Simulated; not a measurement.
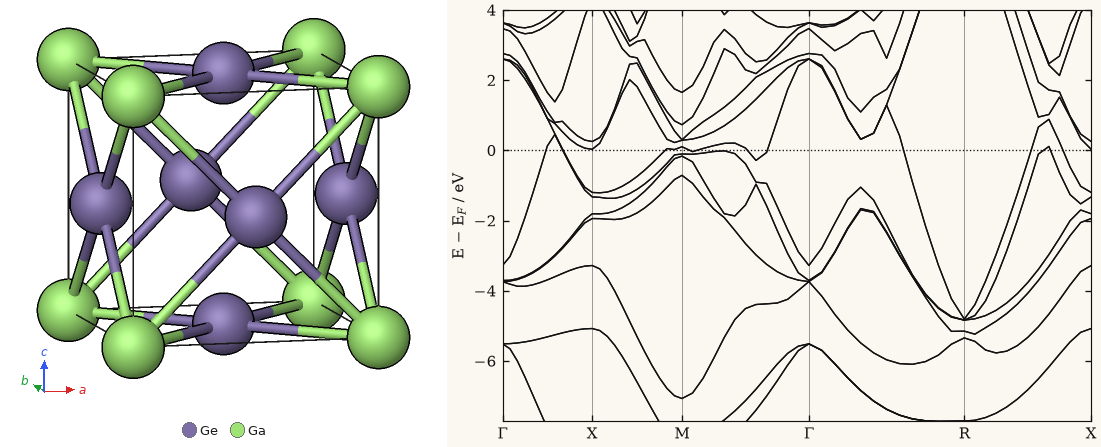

Band structure, beside the structure. Energies are counted from the Fermi level.

The input:

```yaml
crystal:
  lattice:
    - [4.278466, 0.0, 0.0]
    - [0.0, 4.278466, 0.0]
    - [0.0, 0.0, 4.278466]
  atoms:
    - { symbol: Ge, position: [0.5, 0.5, 0.0] }
    - { symbol: Ge, position: [0.5, 0.0, 0.5] }
    - { symbol: Ge, position: [0.0, 0.5, 0.5] }
    - { symbol: Ga, position: [0.0, 0.0, 0.0] }
kpoints:
  mp_grid: { grid: [4, 4, 4] }
  band_path:
    path:
      - [0.0, 0.0, 0.0]
      - [0.0, 0.5, 0.0]
      - [0.5, 0.5, 0.0]
      - [0.0, 0.0, 0.0]
      - [0.5, 0.5, 0.5]
      - [0.0, 0.5, 0.0]
    npoints: 12
scf:
  occupations: { method: fermi_dirac, width: 0.05 }
hamiltonian:
  xc: pbesol
  pseudopotentials: { kind: all_electron, lapw: { basis_error: 0.002 } }
magnetization:
  noncollinear: true
  spin_orbit: true
output:
  forces: true
  stress: true
  eigenvalues: true
```

System: GaGe3, space group Pm-3m (No. 221), 4 atoms in the cell.

Computed with an electronic-structure code: PBEsol, all-electron LAPW, relativistic spinors, spin-orbit coupling, no magnetisation, 4×4×4 k mesh, Fermi-Dirac smearing of 0.05 eV.

Metal, semiconductor or insulator?

A metal: bands cross the Fermi level along this path.

The k mesh is coarse (spacing up to 0.37 Å⁻¹), so the values aren't converged. The cell is at −4 GPa in this functional. The cell comes from a database of computed structures, and whether it is the stable form of this composition wasn't checked. Bands are joined in order of energy, so crossings between the computed points show as kinks or gaps.

Timing: the PBEsol band structure with spin-orbit coupling behind this (4 atoms in its input) took 89 s of wall time on 2 threads of Arm Neoverse V2, with a peak memory of 0.62 GiB. The command was `dft run input.yaml --threads 2 --pin off --max-ram 8192MiB --backend cpu --events-out ev --progress --plain --runs-dir out`. The host was shared, and the program was a development build.
